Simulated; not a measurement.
## Sr₂HfO₄: single-point calculation

- system: Sr₂HfO₄ (Cm, 7 atoms in the cell)
- method: DFT PBE, scalar-relativistic, plane waves, PAW, no spin polarisation

The structure derives from a Materials Project entry. It belongs to a series of runs on one base structure; here: atom 1 (Sr) moved -0.600 A along Cartesian [1 0 0]. Figures and captions count atoms from 1; the log counts them from 0 in places.

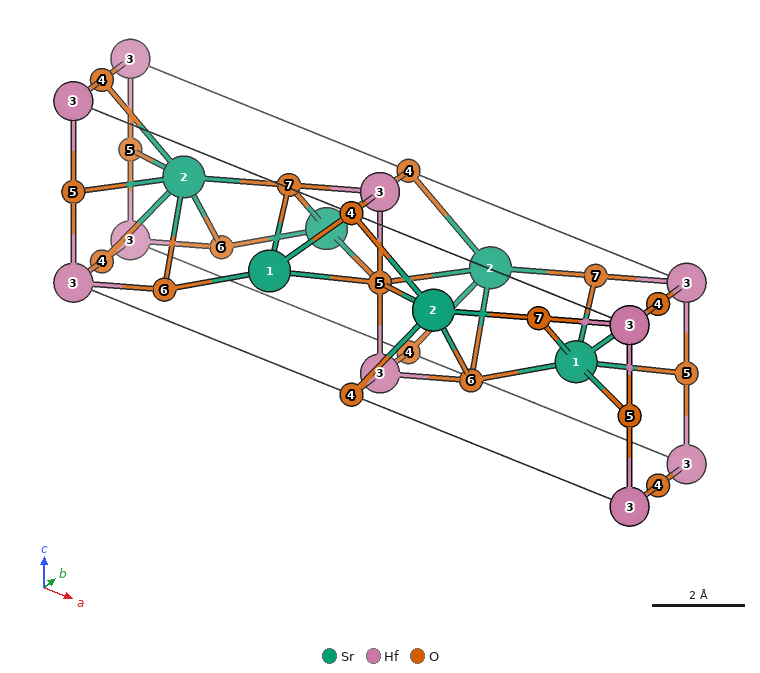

Fig. 1: The structure as given in the input (ball-and-stick view of the cell 2 times as large as that of the calculation, set on its symmetry axes, seen slightly off an axis; atoms are numbered from 1 in the order of the input).

Results in brief:

| quantity | value |
| --- | --- |
| outcome | converged |
| space group (tolerance 0.01 Å) | Cm (8) |
| electrons treated | 70 |
| free energy | −25091.0444 eV |
| Fermi energy | 11.420 eV |
| gap on the k-point mesh | 3.73 eV |
| pressure | 7.24 GPa |
| largest force (length of the vector) | 2.290 eV/Å |
| hardware | 2 threads of an Arm (aarch64) CPU, shared host |
| wall time | 65 s (CPU time 2.2 min) |
| peak memory | 0.76 GiB |

Notes:

Spin–orbit coupling is left out, which matters for Hf. The cell is under a pressure of 7.2 GPa at this level, so it is not at its equilibrium volume.

The input:
```yaml
crystal:
  lattice:
    - [-2.03927323, 2.03927323, 6.37291046]
    - [2.03927323, -2.03927323, 6.37291046]
    - [2.03927323, 2.03927323, -6.37291046]
  atoms:
    - { symbol: Sr, position: [0.64732453, 0.5002132967, -0.1471112333] }
    - { symbol: Sr, position: [0.35267547, 0.35267547, 0.0] }
    - { symbol: Hf, position: [0.0, 0.0, 0.0] }
    - { symbol: O, position: [0.5, 0.0, 0.5] }
    - { symbol: O, position: [0.0, 0.5, 0.5] }
    - { symbol: O, position: [0.83630069, 0.83630069, 0.0] }
    - { symbol: O, position: [0.16369931, 0.16369931, 0.0] }
basis:
  ecutwfc: 420
kpoints:
  mp_grid: { grid: [8, 8, 8] }
hamiltonian:
  xc: pbe
scf:
  occupations: { method: gaussian, width: 0.05 }
output:
  forces: true
  stress: true
  eigenvalues: true
```

Command:
```bash
dft run input.yaml --threads 2 --pin off --max-ram 2560MiB --backend cpu --events-out ev --progress --plain --runs-dir out
```

The program's output:
```
basis.fft_grid_basis auto: the FFT boxes are laid along the combinations [[1, 0, 1], [0, 1, 1], [0, 0, 1]] of the cell's own vectors, 4.079, 4.079 and 6.995 Å long. The dense box has 30×30×48 points. Along the cell's own vectors, as sized, it would have 48×48×48, 2.56 times as many. Of the 2 symmetry operations that the crystal satisfies within crystal.symmetry.tolerance (time reversal apart; of a slab, those that keep its plane) the dense box along the cell's own vectors carries 2, and the one as laid loses 1 of those. basis.fft_grid_basis: typed keeps the cell's own vectors: state it where this run's energies or levels are differenced outside the engine with another run's, or held beside a run that keeps those vectors.
Engine: dft, aarch64-unknown-linux-gnu
Pseudopotentials: kind: paw
Pseudopotential: Sr, paw, valence charge 10, recommended cutoff 420 eV (normal), Sr.paw
Pseudopotential: Hf, paw, valence charge 26, recommended cutoff 420 eV (normal), Hf.paw
Pseudopotential: O, paw, valence charge 6, recommended cutoff 420 eV (normal), O.paw
Functional definition: PBE
  parameter kappa = 0.804
  parameter beta = 0.06672455060314922
  exchange = pbe_x(kappa = kappa, mu = beta*pi^2/3)
  correlation = pbe_c(beta = beta)
Crystal: 7 atoms, lattice volume = 106.010 Å³
Basis set: ecut = 420 eV, 2097 PW (Γ), FFT grids on a1+a3, a2+a3, a3, exchange–correlation on 60×60×96 points (8 copies of the dense FFT grid, shifted against one another)
Bands: 42, of which v1, the nominal top of the filled ones, is band 35 counted from 1 (34 counted from 0)
Symmetry: 2 space group operations
Space group: Cm (ITA 8), of the structure as read, at distance tolerance 4.7e-5 Å
k-points: 150 of 512 (time reversal used)
Non-local potential: Sr, projectors of the file, l = 0: 3, l = 1: 2, l = 2: 2
Non-local potential: Hf, projectors of the file, l = 0: 3, l = 1: 2, l = 2: 2, l = 3: 3
Non-local potential: O, projectors of the file, l = 0: 2, l = 1: 2, l = 2: 1
PAW form: soft (Blöchl's): semilocal exchange-correlation on the pseudo side does not see the compensation charge
PAW one-centre angular grid: Sr, 110 points (default); XC on 64 Gauss nodes
PAW one-centre angular grid: Hf, 590 points (default); XC on 64 Gauss nodes
PAW one-centre angular grid: O, 110 points (default); XC on 64 Gauss nodes
Initial density: superposition of atomic densities (neutral atoms: chi_scale 0, normalization atom), corrected by the library's trained network
Initial wavefunctions: pseudopotential atomic-orbital guess
Functional: x = pbe(κ = 0.804, μ = 0.2195149727645171), c = pbe(β = 0.06672455060314922)
SCF iter   1: F=—  HF=-25091.039518 eV  |F-HF|=—  |Δ(HF+E_count)|=         —  Δρ=2.02e-3  dr2=8.94e-3  ethr=1.77e-3  ⟨swp⟩=10.0  Hψ=31099  notcnv=0  defer=1
preconditioner: auto → Resta (q_TF=auto, 2.546 Å⁻¹)  ε∞=4.1  [insulator: Δε(μ)=3.661 eV  Ē_g=16.422 eV  σ=0.050 eV  W_gap=1.00  n_scr=32 (ndim 8)  ℏωp=28.9 eV  f_vac=0.055  D(μ)=0.00/eV (n_scr^D=0)  ε∞_Penn≈4.1]
SCF iter   2: F=—  HF=-25091.044462 eV  |F-HF|=—  |Δ(HF+E_count)|=   4.94e-3  Δρ=1.16e-3  dr2=1.60e-3  ethr=1.28e-5  ⟨swp⟩=2.3  Hψ=12109  notcnv=0  defer=64
SCF iter   3: F=—  HF=-25091.044459 eV  |F-HF|=—  |Δ(HF+E_count)|=   2.74e-6  Δρ=5.33e-4  dr2=5.13e-4  ethr=2.29e-6  ⟨swp⟩=2.0  Hψ=10272  notcnv=0  defer=24
automatic band count: iteration 3 solves 41 bands in place of 42: the levels show a gap, and the empty bands left out lie too high to hold charge; the band table lists the bands solved (type scf.n_extra_bands for more)
SCF iter   4: F=—  HF=-25091.044434 eV  |F-HF|=—  |Δ(HF+E_count)|=   2.52e-5  Δρ=1.89e-4  dr2=7.25e-5  ethr=7.33e-7  ⟨swp⟩=2.0  Hψ=7595  notcnv=0  defer=24
SCF iter   5: F=—  HF=-25091.044393 eV  |F-HF|=—  |Δ(HF+E_count)|=   4.06e-5  Δρ=1.56e-4  dr2=2.11e-5  ethr=1.04e-7  ⟨swp⟩=2.0  Hψ=11168  notcnv=0  defer=24
SCF iter   6: F=—  HF=-25091.044391 eV  |F-HF|=—  |Δ(HF+E_count)|=   2.18e-6  Δρ=5.09e-5  dr2=2.53e-6  ethr=3.01e-8  ⟨swp⟩=2.1  Hψ=10105  notcnv=0  defer=25
SCF iter   7: F=—  HF=-25091.044392 eV  |F-HF|=—  |Δ(HF+E_count)|=   1.07e-6  Δρ=1.29e-5  dr2=2.09e-7  ethr=3.62e-9  ⟨swp⟩=2.2  Hψ=8928  notcnv=0  defer=26
SCF iter   8: F=-25091.044392 eV  HF=-25091.044392 eV  |F-HF|=2.72e-8  |Δ(HF+E_count)|=   2.81e-7  Δρ=8.01e-6  dr2=5.45e-8  ethr=1.43e-10  ⟨swp⟩=10.9  Hψ=29322  notcnv=0
SCF 1 converged in 8 iterations: F = -25091.044392 eV  dr2 = 5.45e-8
  greatest PAW one-centre occupation: 0.999 electrons in one spin orbital (limit 2), on the Hf atom at site 2 (counted from 0), in its partial waves of l = 0
```

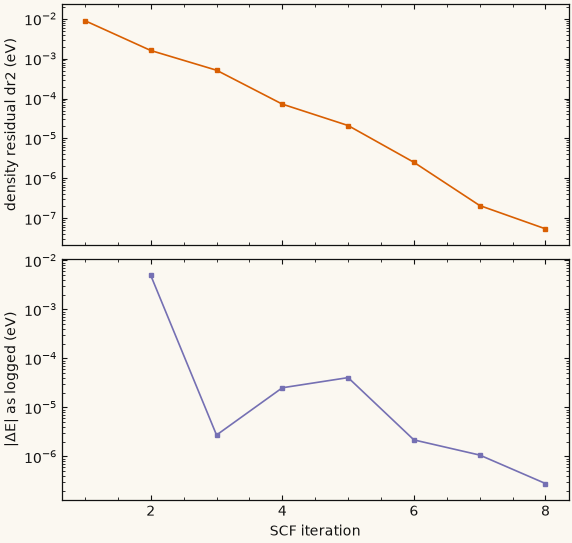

Fig. 2: Convergence of the self-consistent field: density residual dr2 and size of the energy change against the SCF iteration. The residual falls at every step.

```
SCF converged after 8 iterations
Free energy (F): -25091.044392 eV
Harris-Foulkes:  -25091.044392 eV  (|F-HF|=2.72e-8)
Internal energy: -25091.044392 eV  (E = F + TS)
E sigma→0 (E₀):  -25091.044392 eV
Fermi energy:    11.420053 eV
--- Per-component energies (eV) ---
  E_band       = -225.163710
  E_kinetic    = 1623.328632
  E_local      = -10583.257444  (includes V_loc(G=0)·N_el)
  E_nonlocal   = -645.762945
  E_hartree    = 4579.580485
  E_xc         = -947.991938
  E_vxc        = -974.960875  (∫ρ·V_xc dr)
  E_paw        = -12950.719109  (= ΣΔE_a)
  E_vpaw       = 1196.320613  (= ΣTr[D̂ρ^β])
  E_aug_tail   = 0.009891  (compensation charges beyond the density's cutoff)
  E_ewald      = -6166.231964
  E_smearing   = -0.000000  (= −TS)
  E_closure    = 0.000000  (closes the sum)
  Σ components = -25091.044392   (vs F -25091.044392, Δ=0.00e0)
--- Forces (eV/Å), atoms counted from 1 ---
  atom   1  Sr     1.97096459     0.00000000     1.16619550
  atom   2  Sr    -0.27583189     0.00000000     0.16110577
  atom   3  Hf    -1.16013110     0.00000000    -0.81930833
  atom   4  O     -0.27302901     0.00000000    -0.49417218
  atom   5  O     -0.33020456     0.00000000    -0.03386308
  atom   6  O     -0.21656767     0.00000000    -0.31893219
  atom   7  O      0.28489833     0.00000000     0.33901641
  max |Σ_I F_I| component: 9.87e-5 eV/Å
--- Stress (GPa, compression-positive) ---
        6.652182       0.000000       2.905066
        0.000000       7.777215       0.000000
        2.905066       0.000000       7.305487
  P = ⅓ Tr σ = 7.2450 GPa (72.450 kbar)
--- Band table (eV; the first three rows and the last of 150) ---
  k-point 0: bands = ["-49.9741", "-23.1837", "-22.9016", "-18.9356", "-18.8988", "-18.8061", "-7.9124", "-7.0870", "-6.5401", "-5.7950", "-5.2159", "-5.1892", "-4.9552", "-4.8792", "-4.4327", "-4.2944", "0.1610", "0.1683", "0.2179", "0.2295", "0.2342", "0.2402", "0.2688", "7.1711", "7.2501", "7.4363", "7.4458", "7.8855", "8.3585", "8.4318", "8.7544", "8.7905", "9.3329", "9.4204", "9.5397", "13.2869", "13.6445", "14.0390", "14.3204", "14.9133", "15.9538"]
  k-point 1: bands = ["-49.9739", "-23.1799", "-22.8986", "-18.9623", "-18.9219", "-18.8089", "-7.7466", "-6.9876", "-6.6254", "-5.9353", "-5.2302", "-5.0586", "-4.9270", "-4.8514", "-4.4245", "-4.2434", "0.1747", "0.1816", "0.2218", "0.2299", "0.2359", "0.2425", "0.2718", "6.8460", "6.9512", "7.3232", "7.4234", "7.5905", "8.1455", "8.4630", "8.5572", "8.7049", "8.9596", "9.2283", "9.5166", "13.7253", "14.1885", "14.4146", "14.5857", "15.5325", "16.1428"]
  k-point 2: bands = ["-49.9733", "-23.1707", "-22.8911", "-19.0263", "-18.9809", "-18.8111", "-7.3449", "-6.7497", "-6.7241", "-6.0390", "-5.2872", "-5.0100", "-4.9005", "-4.8091", "-4.4134", "-4.1470", "0.2122", "0.2158", "0.2311", "0.2338", "0.2433", "0.2530", "0.2779", "6.1093", "6.6068", "6.6539", "6.8679", "7.0826", "7.4773", "8.3641", "8.5192", "8.7423", "8.9418", "9.1455", "9.4509", "14.2676", "15.1131", "15.4958", "15.6644", "16.5377", "16.6705"]
  k-point 149: bands = ["-49.9741", "-23.1815", "-22.9045", "-18.9356", "-18.8982", "-18.8047", "-7.9586", "-7.0782", "-6.4142", "-5.8751", "-5.2268", "-5.1865", "-4.9422", "-4.9193", "-4.4258", "-4.2765", "0.1611", "0.1683", "0.2172", "0.2295", "0.2341", "0.2403", "0.2584", "7.3147", "7.4079", "7.4592", "7.6034", "7.8535", "8.3395", "8.4644", "8.6961", "8.7390", "8.9418", "9.2314", "9.2950", "13.3806", "14.2395", "14.6346", "14.8047", "14.9149", "15.6072"]
```

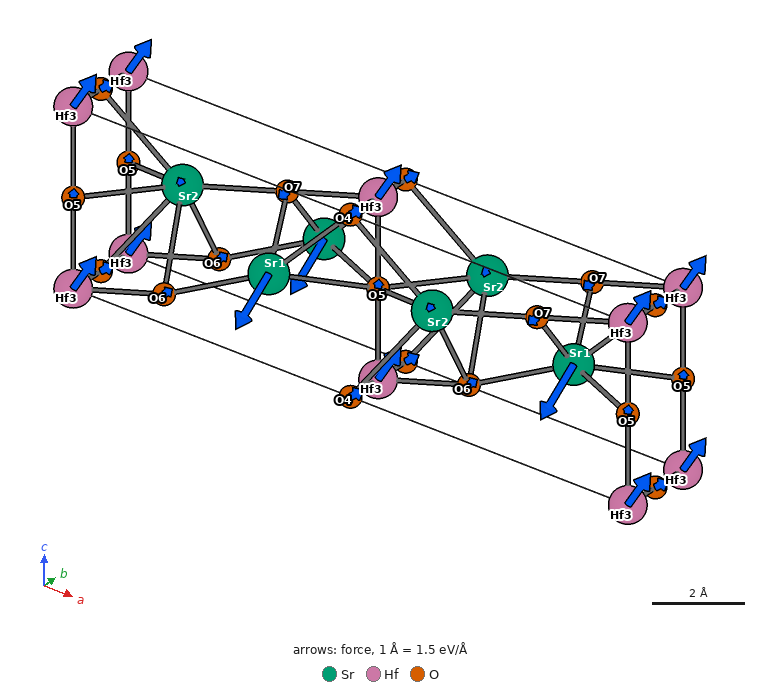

Fig. 3: Forces on the atoms as blue arrows (ball-and-stick view of the cell 2 times as large as that of the calculation, set on its symmetry axes, seen slightly off an axis; atoms are numbered from 1 in the order of the input). The largest act on Sr1 (2.29 eV/Å); Hf3 (1.42 eV/Å). The geometry is not a stationary point of this energy.
